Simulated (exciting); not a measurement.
System: Ti$_{3}$Ta, space group Fm-3m (No. 225), 4 atoms in the primitive cell.

```cif
data_structure
_symmetry_space_group_name_H-M 'Fm-3m'
_symmetry_Int_Tables_number 225
_cell_length_a 6.5331
_cell_length_b 6.5331
_cell_length_c 6.5331
_cell_angle_alpha 90.000
_cell_angle_beta 90.000
_cell_angle_gamma 90.000
_cell_volume 278.84
loop_
_atom_site_label
_atom_site_type_symbol
_atom_site_symmetry_multiplicity
_atom_site_Wyckoff_symbol
_atom_site_fract_x
_atom_site_fract_y
_atom_site_fract_z
_atom_site_occupancy
Ta1 Ta 4 a 0.00000 0.00000 0.00000 1
Ti1 Ti 4 b 0.50000 0.00000 0.00000 1
Ti2 Ti 8 c 0.25000 0.25000 0.75000 1
```

Computed with exciting: PBEsol, all-electron LAPW+lo, shipped species files, valence relativity iora*, no spin polarisation, no spin-orbit coupling, 6×6×6 k mesh, Methfessel-Paxton smearing of 0.01 eV.

What does the calculation give for the electronic structure? The path is Γ–X–W–K–Γ–L–U–W–L–K|U–X.

A metal: bands cross the Fermi level along this path. The density of states at the Fermi level is about 8.1 per eV and cell (mean within 0.25 eV), or 2 per atom. By projected weight, the states within 0.3 eV of the Fermi level are Ti (84 %) and Ta (16 %).

Spin-orbit coupling is left out, which matters for Ta. With so many states at the Fermi level a magnetic or distorted state may lie lower. The k mesh is thin for a metal, so its Fermi level is uncertain. The cell comes from a database of computed structures, and whether it is the stable form of this composition wasn't checked. The k mesh is thin for a density of states, so fine features aren't converged. Bands are joined in order of energy, so crossings between the computed points show as kinks or gaps.

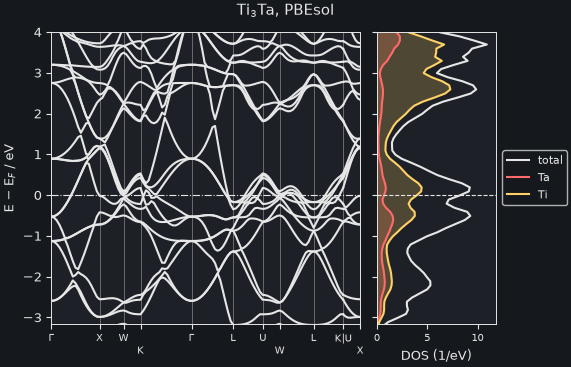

Band structure and density of states. Energies are counted from the Fermi level. The partial curves are projected inside the muffin-tin spheres; the rest of the total lies in parts that aren't drawn and between the spheres.

The PBEsol band structure behind this (4 atoms in its input) took 3.5 min of wall time on one thread of Intel Xeon Platinum 8488C (Sapphire Rapids). The host was shared with other jobs, which can slow a run.
